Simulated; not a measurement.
# Al4C3: one candidate structure, part 2 of 3

Where does Al4C3 go from the start given, structure reported for this formula (R-3m, No. 166)?

DFT PBE, scalar-relativistic, plane waves, PAW.

**3. Coarse relaxation**

File input.yaml:

```yaml
crystal:
  lattice:
    - [1.6645003098, 0.9609997019, 8.32667]
    - [-1.6645003098, 0.9609997019, 8.32667]
    - [0.0, -1.9219994038, 8.32667]
  atoms:
    - { symbol: Al, position: [0.128, 0.128, 0.128] }
    - { symbol: Al, position: [0.872, 0.872, 0.872] }
    - { symbol: Al, position: [0.293, 0.293, 0.293] }
    - { symbol: Al, position: [0.707, 0.707, 0.707] }
    - { symbol: C, position: [0.217, 0.217, 0.217] }
    - { symbol: C, position: [0.783, 0.783, 0.783] }
    - { symbol: C, position: [0.0, 0.0, 0.0] }
basis:
  ecutwfc: 420
kpoints:
  mp_grid: { grid: [6, 6, 6] }
hamiltonian:
  xc: pbe
scf:
  occupations: { method: gaussian, width: 0.1 }
  lower_state_search: "off"
output:
  forces: true
  stress: true
  eigenvalues: true
relax:
  adjacent_minimum: "off"
  f_tol: 0.04
  max_steps: 70
  cell: { stress_tol: 0.4 }
```

The run is started by

```
$ dft run input.yaml --threads 1 --pin off --max-ram 2560MiB --backend cpu --events-out ev --progress --plain --runs-dir out
```

The program printed:

```text
Warning: RAYON_NUM_THREADS=1 ignored (pool sized by the plan → 1); use --threads N
basis.fft_grid_basis auto: the FFT boxes are laid along the combinations [[1, 0, -1], [0, 1, -1], [0, 0, 1]] of the cell's own vectors, 3.329, 3.329 and 8.546 Å long. The dense box has 24×24×60 points. Along the cell's own vectors, as sized, it would have 60×60×60, 6.25 times as many. Of the 12 symmetry operations that the crystal satisfies within crystal.symmetry.tolerance (time reversal apart; of a slab, those that keep its plane) the dense box along the cell's own vectors carries 12, and the one as laid loses 8 of those. basis.fft_grid_basis: typed keeps the cell's own vectors: state it where this run's energies or levels are differenced outside the engine with another run's, or held beside a run that keeps those vectors.
Engine: dft, aarch64-unknown-linux-gnu
Pseudopotentials: kind: paw
Pseudopotential: Al, paw, valence charge 3, recommended cutoff 420 eV (normal), Al.paw
Pseudopotential: C, paw, valence charge 4, recommended cutoff 420 eV (normal), C.paw
Functional definition: PBE
  parameter kappa = 0.804
  parameter beta = 0.06672455060314922
  exchange = pbe_x(kappa = kappa, mu = beta*pi^2/3)
  correlation = pbe_c(beta = beta)
Crystal: 7 atoms, lattice volume = 79.915 Å³
Basis set: ecut = 420 eV, 1569 PW (Γ), FFT grids on a1−a3, a2−a3, a3, exchange–correlation on 48×48×120 points (8 copies of the dense FFT grid, shifted against one another)
Bands: 19, of which v1, the nominal top of the filled ones, is band 12 counted from 1 (11 counted from 0)
Symmetry: 12 space group operations
Space group: R-3m (ITA 166), of the structure as read, at distance tolerance 4.3e-5 Å
k-points: 32 of 216
Non-local potential: Al, projectors of the file, l = 0: 2, l = 1: 2, l = 2: 1
Non-local potential: C, projectors of the file, l = 0: 2, l = 1: 2, l = 2: 1
PAW form: soft (Blöchl's): semilocal exchange-correlation on the pseudo side does not see the compensation charge
PAW one-centre angular grid: Al, 110 points (default); XC on 64 Gauss nodes
PAW one-centre angular grid: C, 110 points (default); XC on 64 Gauss nodes
Initial density: superposition of atomic densities (neutral atoms: chi_scale 0, normalization atom), corrected by the library's trained network
Initial wavefunctions: pseudopotential atomic-orbital guess
Functional: x = pbe(κ = 0.804, μ = 0.2195149727645171), c = pbe(β = 0.06672455060314922)
SCF iter   1: F=—  HF=-2903.405014 eV  |F-HF|=—  |Δ(HF+E_count)|=         —  Δρ=1.60e-3  dr2=1.60e-3  ethr=1.77e-3  ⟨swp⟩=6.3  Hψ=3633  notcnv=0
preconditioner: auto → none  [insulator: Δε(μ)=1.469 eV  Ē_g=10.400 eV  σ=0.100 eV  W_gap=1.00  n_scr=10 (ndim 8)  ℏωp=20.3 eV  f_vac=0.000  D(μ)=0.00/eV (n_scr^D=0)  ε∞_Penn≈4.8]
SCF iter   2: F=—  HF=-2903.405294 eV  |F-HF|=—  |Δ(HF+E_count)|=   2.80e-4  Δρ=7.81e-4  dr2=4.04e-4  ethr=6.69e-6  ⟨swp⟩=2.1  Hψ=1222  notcnv=0
SCF iter   3: F=—  HF=-2903.405519 eV  |F-HF|=—  |Δ(HF+E_count)|=   2.25e-4  Δρ=1.73e-4  dr2=9.67e-5  ethr=1.68e-6  ⟨swp⟩=2.4  Hψ=858  notcnv=0
SCF iter   4: F=—  HF=-2903.405513 eV  |F-HF|=—  |Δ(HF+E_count)|=   6.32e-6  Δρ=7.42e-5  dr2=4.23e-6  ethr=4.03e-7  ⟨swp⟩=2.1  Hψ=778  notcnv=0
SCF iter   5: F=—  HF=-2903.405513 eV  |F-HF|=—  |Δ(HF+E_count)|=   1.49e-7  Δρ=2.19e-5  dr2=6.58e-7  ethr=1.76e-8  ⟨swp⟩=2.0  Hψ=820  notcnv=0
SCF iter   6: F=-2903.405513 eV  HF=-2903.405513 eV  |F-HF|=1.25e-8  |Δ(HF+E_count)|=   8.46e-8  Δρ=5.04e-6  dr2=1.98e-8  ethr=4.17e-10  ⟨swp⟩=7.1  Hψ=2878  notcnv=0
SCF 1 converged in 6 iterations: F = -2903.405513 eV  dr2 = 1.98e-8
relax step   1: F+E_penalty+E_count = -2903.40551318 eV  Δ(F+E_penalty+E_count) = +0.000e0 eV  max|allowed force component| = 5.967e-1 eV/Å  Δτ_max = 0.0000 Å  P = +3.716 GPa  Ω = 79.915 Å³  (6 SCF iters, dr2 threshold 1.00e-7 eV, accepted)
Crystal: 7 atoms, lattice volume = 80.867 Å³
Basis set: ecut = 420 eV, 1605 PW (Γ), FFT grids on a1−a3, a2−a3, a3, exchange–correlation on 48×48×120 points (8 copies of the dense FFT grid, shifted against one another)
Initial density: handed on by an earlier stage of this run
Initial wavefunctions: those handed on with the density
iter 1 solved again at ethr=4.77e-5 eV; its pass at ethr=3.10e-3 eV (dr2=1.15e-2 eV) is discarded
SCF iter   1: F=—  HF=-2903.450451 eV  |F-HF|=—  |Δ(HF+E_count)|=         —  Δρ=3.35e-3  dr2=1.17e-2  ethr=4.77e-5  ⟨swp⟩=1.0  Hψ=3659  notcnv=0
preconditioner: auto → none  [insulator: Δε(μ)=1.303 eV  Ē_g=10.314 eV  σ=0.100 eV  W_gap=1.00  n_scr=10 (ndim 8)  ℏωp=20.2 eV  f_vac=0.000  D(μ)=0.00/eV (n_scr^D=0)  ε∞_Penn≈4.8]
SCF iter   2: F=—  HF=-2903.447146 eV  |F-HF|=—  |Δ(HF+E_count)|=   3.30e-3  Δρ=7.22e-4  dr2=5.96e-4  ethr=4.77e-5  ⟨swp⟩=2.0  Hψ=894  notcnv=0
SCF iter   3: F=—  HF=-2903.446960 eV  |F-HF|=—  |Δ(HF+E_count)|=   1.85e-4  Δρ=3.29e-4  dr2=1.15e-4  ethr=2.48e-6  ⟨swp⟩=2.1  Hψ=849  notcnv=0
SCF iter   4: F=—  HF=-2903.446942 eV  |F-HF|=—  |Δ(HF+E_count)|=   1.87e-5  Δρ=1.52e-4  dr2=1.02e-5  ethr=4.79e-7  ⟨swp⟩=2.1  Hψ=822  notcnv=0
iter 5 did not close the SCF: its close was put off for the readings that it lacked (scf_convergence_deferred on its scf_iter line)
SCF iter   5: F=-2903.446943 eV  HF=-2903.446943 eV  |F-HF|=3.63e-8  |Δ(HF+E_count)|=   7.87e-7  Δρ=1.87e-5  dr2=1.55e-7  ethr=4.25e-8  ⟨swp⟩=2.1  Hψ=893  notcnv=0
SCF iter   6: F=-2903.446943 eV  HF=-2903.446943 eV  |F-HF|=1.06e-9  |Δ(HF+E_count)|=   6.75e-8  Δρ=2.01e-6  dr2=1.87e-9  ethr=6.45e-10  ⟨swp⟩=2.5  Hψ=2171  notcnv=0
SCF 2 converged in 6 iterations: F = -2903.446943 eV  dr2 = 1.87e-9
relax step   2: F+E_penalty+E_count = -2903.44694270 eV  Δ(F+E_penalty+E_count) = -4.143e-2 eV  max|allowed force component| = 2.265e-1 eV/Å  Δτ_max = 0.0245 Å  P = +1.531 GPa  Ω = 80.867 Å³  energy of the carried Pulay correction = -1.356e-3 eV  (6 SCF iters, dr2 threshold 7.00e-7 eV, accepted)
Crystal: 7 atoms, lattice volume = 81.697 Å³
Basis set: ecut = 420 eV, 1631 PW (Γ), FFT grids on a1−a3, a2−a3, a3, exchange–correlation on 48×48×120 points (8 copies of the dense FFT grid, shifted against one another)
iter 1 solved again at ethr=5.47e-5 eV; its pass at ethr=3.10e-3 eV (dr2=1.31e-2 eV) is discarded
SCF iter   1: F=—  HF=-2903.460864 eV  |F-HF|=—  |Δ(HF+E_count)|=         —  Δρ=3.04e-3  dr2=1.43e-2  ethr=5.47e-5  ⟨swp⟩=1.0  Hψ=3365  notcnv=0
preconditioner: auto → none  [insulator: Δε(μ)=1.313 eV  Ē_g=10.253 eV  σ=0.100 eV  W_gap=1.00  n_scr=16 (ndim 8)  ℏωp=20.1 eV  f_vac=0.000  D(μ)=0.00/eV (n_scr^D=0)  ε∞_Penn≈4.9]
SCF iter   2: F=—  HF=-2903.456836 eV  |F-HF|=—  |Δ(HF+E_count)|=   4.03e-3  Δρ=7.37e-4  dr2=2.03e-3  ethr=5.47e-5  ⟨swp⟩=2.0  Hψ=876  notcnv=0
SCF iter   3: F=—  HF=-2903.456426 eV  |F-HF|=—  |Δ(HF+E_count)|=   4.09e-4  Δρ=3.70e-4  dr2=9.98e-5  ethr=8.44e-6  ⟨swp⟩=2.2  Hψ=817  notcnv=0
SCF iter   4: F=—  HF=-2903.456292 eV  |F-HF|=—  |Δ(HF+E_count)|=   1.34e-4  Δρ=1.34e-4  dr2=8.87e-6  ethr=4.16e-7  ⟨swp⟩=2.6  Hψ=940  notcnv=0
iter 5 did not close the SCF: its close was put off for the readings that it lacked (scf_convergence_deferred on its scf_iter line)
SCF iter   5: F=-2903.456294 eV  HF=-2903.456294 eV  |F-HF|=4.31e-8  |Δ(HF+E_count)|=   1.48e-6  Δρ=2.02e-5  dr2=1.92e-7  ethr=3.70e-8  ⟨swp⟩=2.0  Hψ=970  notcnv=0
SCF iter   6: F=-2903.456294 eV  HF=-2903.456294 eV  |F-HF|=1.48e-9  |Δ(HF+E_count)|=   8.09e-8  Δρ=2.48e-6  dr2=3.04e-9  ethr=8.00e-10  ⟨swp⟩=2.5  Hψ=2167  notcnv=0
SCF 3 converged in 6 iterations: F = -2903.456294 eV  dr2 = 3.04e-9
relax step   3: F+E_penalty+E_count = -2903.45629364 eV  Δ(F+E_penalty+E_count) = -9.351e-3 eV  max|allowed force component| = 6.912e-2 eV/Å  Δτ_max = 0.0209 Å  P = -0.184 GPa  Ω = 81.697 Å³  energy of the carried Pulay correction = -2.526e-3 eV  (6 SCF iters, dr2 threshold 7.00e-7 eV, accepted)
Crystal: 7 atoms, lattice volume = 81.664 Å³
Basis set: ecut = 420 eV, 1629 PW (Γ), FFT grids on a1−a3, a2−a3, a3, exchange–correlation on 48×48×120 points (8 copies of the dense FFT grid, shifted against one another)
iter 1 solved again at ethr=4.67e-6 eV; its pass at ethr=3.10e-3 eV (dr2=1.12e-3 eV) is discarded
SCF iter   1: F=—  HF=-2903.457664 eV  |F-HF|=—  |Δ(HF+E_count)|=         —  Δρ=7.23e-4  dr2=1.22e-3  ethr=4.67e-6  ⟨swp⟩=2.4  Hψ=3465  notcnv=0
preconditioner: auto → none  [insulator: Δε(μ)=1.326 eV  Ē_g=10.266 eV  σ=0.100 eV  W_gap=1.00  n_scr=16 (ndim 8)  ℏωp=20.1 eV  f_vac=0.000  D(μ)=0.00/eV (n_scr^D=0)  ε∞_Penn≈4.8]
SCF iter   2: F=—  HF=-2903.457395 eV  |F-HF|=—  |Δ(HF+E_count)|=   2.69e-4  Δρ=3.06e-4  dr2=1.50e-4  ethr=4.67e-6  ⟨swp⟩=2.0  Hψ=834  notcnv=0
SCF iter   3: F=—  HF=-2903.457221 eV  |F-HF|=—  |Δ(HF+E_count)|=   1.74e-4  Δρ=1.44e-4  dr2=2.12e-5  ethr=6.25e-7  ⟨swp⟩=2.0  Hψ=852  notcnv=0
SCF iter   4: F=—  HF=-2903.457216 eV  |F-HF|=—  |Δ(HF+E_count)|=   4.58e-6  Δρ=5.31e-5  dr2=2.33e-6  ethr=8.82e-8  ⟨swp⟩=1.7  Hψ=795  notcnv=0
iter 5 did not close the SCF: its close was put off for the readings that it lacked (scf_convergence_deferred on its scf_iter line)
SCF iter   5: F=-2903.457216 eV  HF=-2903.457216 eV  |F-HF|=3.06e-8  |Δ(HF+E_count)|=   3.96e-7  Δρ=1.04e-5  dr2=6.94e-8  ethr=9.72e-9  ⟨swp⟩=2.4  Hψ=954  notcnv=0
SCF iter   6: F=-2903.457216 eV  HF=-2903.457216 eV  |F-HF|=2.73e-12  |Δ(HF+E_count)|=   1.01e-8  Δρ=1.18e-6  dr2=6.36e-10  ethr=2.89e-10  ⟨swp⟩=1.7  Hψ=1915  notcnv=0
SCF 4 converged in 6 iterations: F = -2903.457216 eV  dr2 = 6.36e-10
relax step   4: F+E_penalty+E_count = -2903.45721603 eV  Δ(F+E_penalty+E_count) = -9.224e-4 eV  max|allowed force component| = 7.108e-2 eV/Å  Δτ_max = 0.0039 Å  P = -0.180 GPa  Ω = 81.664 Å³  energy of the carried Pulay correction = -2.480e-3 eV  (6 SCF iters, dr2 threshold 7.00e-7 eV, accepted)
Crystal: 7 atoms, lattice volume = 81.618 Å³
iter 1 solved again at ethr=2.09e-7 eV; its pass at ethr=3.10e-3 eV (dr2=5.01e-5 eV) is discarded
SCF iter   1: F=—  HF=-2903.457649 eV  |F-HF|=—  |Δ(HF+E_count)|=         —  Δρ=2.15e-4  dr2=5.40e-5  ethr=2.09e-7  ⟨swp⟩=2.6  Hψ=3392  notcnv=0
preconditioner: auto → none  [insulator: Δε(μ)=1.319 eV  Ē_g=10.267 eV  σ=0.100 eV  W_gap=1.00  n_scr=16 (ndim 8)  ℏωp=20.1 eV  f_vac=0.000  D(μ)=0.00/eV (n_scr^D=0)  ε∞_Penn≈4.8]
SCF iter   2: F=—  HF=-2903.457507 eV  |F-HF|=—  |Δ(HF+E_count)|=   1.42e-4  Δρ=6.59e-5  dr2=4.33e-6  ethr=2.09e-7  ⟨swp⟩=2.2  Hψ=876  notcnv=0
iter 3 did not close the SCF: its close was put off for the readings that it lacked (scf_convergence_deferred on its scf_iter line)
SCF iter   3: F=-2903.457506 eV  HF=-2903.457506 eV  |F-HF|=1.33e-8  |Δ(HF+E_count)|=   1.03e-6  Δρ=2.21e-5  dr2=2.23e-7  ethr=1.81e-8  ⟨swp⟩=2.6  Hψ=894  notcnv=0
iter 4 did not close the SCF: its close was put off for the readings that it lacked (scf_convergence_deferred on its scf_iter line)
SCF iter   4: F=-2903.457506 eV  HF=-2903.457506 eV  |F-HF|=1.31e-9  |Δ(HF+E_count)|=   1.86e-8  Δρ=3.71e-6  dr2=7.66e-9  ethr=9.31e-10  ⟨swp⟩=2.2  Hψ=984  notcnv=0
iter 5 did not close the SCF: its close was put off for the readings that it lacked (scf_convergence_deferred on its scf_iter line)
SCF iter   5: F=-2903.457506 eV  HF=-2903.457506 eV  |F-HF|=4.65e-9  |Δ(HF+E_count)|=   2.60e-9  Δρ=1.08e-6  dr2=5.22e-9  ethr=3.19e-11  ⟨swp⟩=2.0  Hψ=864  notcnv=0
SCF iter   6: F=-2903.457506 eV  HF=-2903.457506 eV  |F-HF|=2.27e-12  |Δ(HF+E_count)|=   1.29e-9  Δρ=2.22e-7  dr2=2.90e-11  ethr=2.18e-11  ⟨swp⟩=1.4  Hψ=1605  notcnv=0
SCF 5 converged in 6 iterations: F = -2903.457506 eV  dr2 = 2.90e-11
relax step   5: F+E_penalty+E_count = -2903.45750611 eV  Δ(F+E_penalty+E_count) = -2.901e-4 eV  max|allowed force component| = 1.222e-2 eV/Å  Δτ_max = 0.0021 Å  P = -0.071 GPa  Ω = 81.618 Å³  energy of the carried Pulay correction = -2.416e-3 eV  (6 SCF iters, dr2 threshold 3.16e-7 eV, accepted)
Initial wavefunctions: pseudopotential atomic-orbital guess (no wavefunctions were taken with the density)
iter 1 solved again at ethr=1.12e-7 eV; its pass at ethr=3.10e-3 eV (dr2=2.70e-5 eV) is discarded
SCF iter   1: F=—  HF=-2903.460296 eV  |F-HF|=—  |Δ(HF+E_count)|=         —  Δρ=7.69e-5  dr2=7.90e-7  ethr=1.12e-7  ⟨swp⟩=2.9  Hψ=5130  notcnv=0
preconditioner: auto → none  [insulator: Δε(μ)=1.321 eV  Ē_g=10.266 eV  σ=0.100 eV  W_gap=1.00  n_scr=16 (ndim 8)  ℏωp=20.1 eV  f_vac=0.000  D(μ)=0.00/eV (n_scr^D=0)  ε∞_Penn≈4.8]
SCF iter   2: F=—  HF=-2903.460174 eV  |F-HF|=—  |Δ(HF+E_count)|=   1.22e-4  Δρ=3.78e-5  dr2=1.70e-7  ethr=3.29e-9  ⟨swp⟩=2.0  Hψ=989  notcnv=0
SCF iter   3: F=—  HF=-2903.460174 eV  |F-HF|=—  |Δ(HF+E_count)|=   6.96e-7  Δρ=9.84e-6  dr2=6.49e-8  ethr=7.06e-10  ⟨swp⟩=2.2  Hψ=928  notcnv=0
iter 4 did not close the SCF: its close was put off for the readings that it lacked (scf_convergence_deferred on its scf_iter line)
SCF iter   4: F=-2903.460174 eV  HF=-2903.460174 eV  |F-HF|=2.80e-9  |Δ(HF+E_count)|=   2.76e-8  Δρ=2.90e-6  dr2=2.77e-9  ethr=2.71e-10  ⟨swp⟩=2.0  Hψ=859  notcnv=0
iter 5 did not close the SCF: its close was put off for the readings that it lacked (scf_convergence_deferred on its scf_iter line)
SCF iter   5: F=-2903.460174 eV  HF=-2903.460174 eV  |F-HF|=1.51e-10  |Δ(HF+E_count)|=   4.06e-9  Δρ=6.44e-7  dr2=1.04e-10  ethr=1.15e-11  ⟨swp⟩=2.5  Hψ=922  notcnv=0
SCF iter   6: F=-2903.460174 eV  HF=-2903.460174 eV  |F-HF|=1.82e-12  |Δ(HF+E_count)|=  1.66e-10  Δρ=7.09e-8  dr2=2.29e-12  ethr=1.00e-12  ⟨swp⟩=1.4  Hψ=1788  notcnv=0
SCF 6 converged in 6 iterations: F = -2903.460174 eV  dr2 = 2.29e-12
relax step   6: F+E_penalty+E_count = -2903.46017440 eV  Δ(F+E_penalty+E_count) = -2.668e-3 eV  max|allowed force component| = 1.211e-2 eV/Å  Δτ_max = 0.0000 Å  P = -0.019 GPa  Ω = 81.618 Å³  stress off target by 7.14e-2 GPa  SCF on the basis re-selected at this cell (its energy is not comparable with the rows above)  (6 SCF iters)
basis re-selected at this cell: Δ(F+E_penalty+E_count) = -2.668e-3 eV, ΔP = +0.052 GPa vs the last step (what re-selecting the basis moved, of the pressure what is left beyond the Pulay correction that the steps carried, after the strain that the cell walked since its last selection, with what the two solves' SCF thresholds leave and, on support functions, any second-order correction that the steps lacked; it is no measure of the basis error at this ecutwfc). This SCF's stress stands 7.14e-2 GPa from its target on what of the cell is left free (relax.cell.stress_tol is 4.00e-1 GPa) and its largest allowed force component is 1.21e-2 eV/Å (relax.f_tol is 4.00e-2 eV/Å): within both
SCF converged after 6 iterations
Free energy (F): -2903.460174 eV
Harris-Foulkes:  -2903.460174 eV  (|F-HF|=1.82e-12)
Internal energy: -2903.460174 eV  (E = F + TS)
E sigma→0 (E₀):  -2903.460174 eV
Fermi energy:    8.651400 eV
--- Per-component energies (eV) ---
  E_band       = 67.321435
  E_kinetic    = 368.887192
  E_local      = -325.710832  (includes V_loc(G=0)·N_el)
  E_nonlocal   = 119.697433
  E_hartree    = 119.517318
  E_xc         = -307.568024
  E_vxc        = -300.393273  (∫ρ·V_xc dr)
  E_paw        = -2167.005740  (= ΣΔE_a)
  E_vpaw       = -34.193720  (= ΣTr[D̂ρ^β])
  E_aug_tail   = 0.000011  (compensation charges beyond the density's cutoff)
  E_ewald      = -711.277530
  E_smearing   = -0.000000  (= −TS)
  E_closure    = -0.000000  (closes the sum)
  Σ components = -2903.460174   (vs F -2903.460174, Δ=0.00e0)
--- Forces (eV/Å), atoms counted from 1 ---
  atom   1  Al     0.00000000     0.00000000     0.00749839
  atom   2  Al     0.00000000    -0.00000000    -0.00749839
  atom   3  Al     0.00000000     0.00000000    -0.01210751
  atom   4  Al     0.00000000    -0.00000000     0.01210751
  atom   5  C     -0.00000000    -0.00000000     0.00428263
  atom   6  C     -0.00000000     0.00000000    -0.00428263
  atom   7  C     -0.00000000     0.00000000    -0.00000000
  max |Σ_I F_I| component: 1.85e-17 eV/Å
--- Stress (GPa, compression-positive) ---
        0.007014       0.000000       0.000000
        0.000000       0.007014       0.000000
        0.000000       0.000000      -0.071390
  P = ⅓ Tr σ = -0.0191 GPa (-0.191 kbar)
--- Band table (eV; the first three rows and the last of 32) ---
  k-point 0: bands = ["-5.5669", "-4.3849", "-3.2645", "2.3724", "2.6999", "6.7801", "6.7801", "7.2070", "7.2070", "7.6400", "7.9914", "7.9914", "10.8877", "12.0292", "13.3829", "13.5389", "13.5389", "15.0912", "15.7785"]
  k-point 1: bands = ["-5.1730", "-4.0478", "-2.9359", "2.4736", "3.0740", "4.9422", "5.8672", "6.2617", "6.6214", "6.7848", "7.5044", "7.8497", "11.4980", "12.3842", "13.3237", "13.5233", "14.2071", "14.6154", "15.1272"]
  k-point 2: bands = ["-4.0738", "-3.1446", "-2.1884", "1.9450", "2.5591", "3.2596", "4.6800", "5.1347", "5.5156", "6.1334", "6.7464", "7.4919", "10.1250", "11.2645", "12.3736", "12.9531", "13.3407", "14.6167", "15.4110"]
  k-point 31: bands = ["-5.3448", "-4.9271", "-2.6875", "0.8651", "5.3478", "5.7550", "6.7393", "6.7393", "7.3004", "7.3004", "7.9311", "7.9311", "11.1603", "12.8217", "13.4098", "13.6465", "13.6465", "14.5536", "15.4546"]
--- Relaxed structure (5 steps of the walk, 5 accepted, 1 SCFs on fresh bases) ---
  F+E_penalty+E_count = -2903.46017440 eV   max|allowed force component| = 1.211e-2 eV/Å   (the final SCF, on the basis selected at the relaxed cell)
  cell:  # Å, volume = 81.6182 Å³
    - [1.6773598739605133, 0.9684241747589786, 8.374211313275639]
    - [-1.6773598739605133, 0.9684241747589786, 8.374211313275639]
    - [-1.050647100833838e-34, -1.9368483495179596, 8.374211313275639]
  atoms:
    - { symbol: Al, position: [0.129857575050304, 0.129857575050304, 0.129857575050304] }
    - { symbol: Al, position: [0.870142424949696, 0.870142424949696, 0.8701424249496958] }
    - { symbol: Al, position: [0.2934974480067023, 0.2934974480067023, 0.29349744800670236] }
    - { symbol: Al, position: [0.7065025519932976, 0.7065025519932976, 0.7065025519932978] }
    - { symbol: C, position: [0.21675753598299427, 0.21675753598299427, 0.21675753598299424] }
    - { symbol: C, position: [0.7832424640170057, 0.7832424640170057, 0.7832424640170057] }
    - { symbol: C, position: [-3.689237300596263e-20, -3.689237300596279e-20, -3.6892373005962956e-20] }
```

Run time: 14 s. Hardware: 1 thread of Arm Neoverse V2, shared host; peak memory 0.34 GiB.

Relaxation path:

| step | energy from step 1 (eV/cell) | largest force component (eV/Å) | pressure (GPa) | volume (Å³) |
| --- | --- | --- | --- | --- |
| 1 | 0.0000 | 0.5967 | 3.72 | 79.92 |
| 2 | -0.0414 | 0.2265 | 1.53 | 80.87 |
| 3 | -0.0508 | 0.0691 | -0.18 | 81.70 |
| 4 | -0.0517 | 0.0711 | -0.18 | 81.66 |
| 5 | -0.0520 | 0.0122 | -0.07 | 81.62 |
| 6 | -0.0547 | 0.0121 | -0.02 | 81.62 |

Step 1 is the start. Step 6 repeats the geometry before it on a plane-wave basis chosen anew for that cell, so its energy need not be comparable with the rows above.

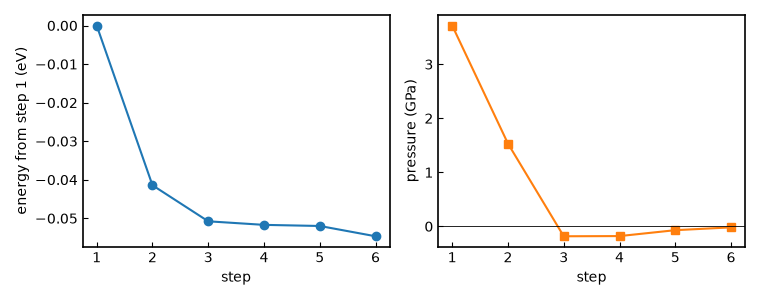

Energy and pressure along the relaxation.

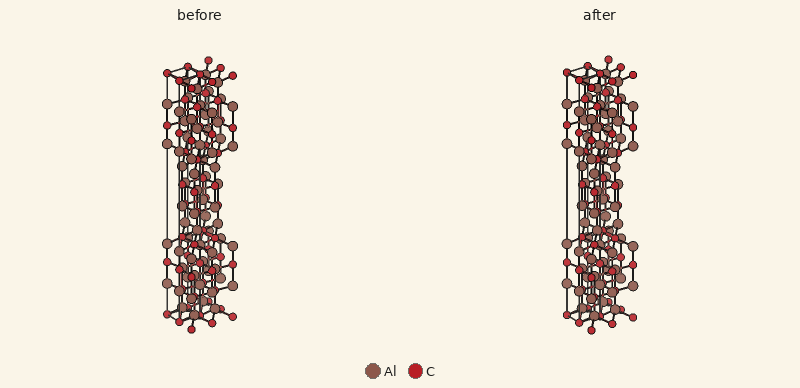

The structure before (left) and after (right) the relaxation, drawn at the same scale.

Lengths and angles in the start's conventional setting:

|  | before | after | change |
| --- | --- | --- | --- |
| a (Å) | 3.329 | 3.355 | +0.8 % |
| b (Å) | 3.329 | 3.355 | +0.8 % |
| c (Å) | 24.980 | 25.123 | +0.6 % |
| volume (Å³/atom) | 11.42 | 11.66 | +2.1 % |
| shortest distance (Å) | 1.898 | 1.928 | +1.6 % |
| space group (0.01 Å) | R-3m | R-3m | same |

The run keeps the 12 symmetry operations of the start, so it could not have lowered the symmetry.

[end of part 2 of 3]
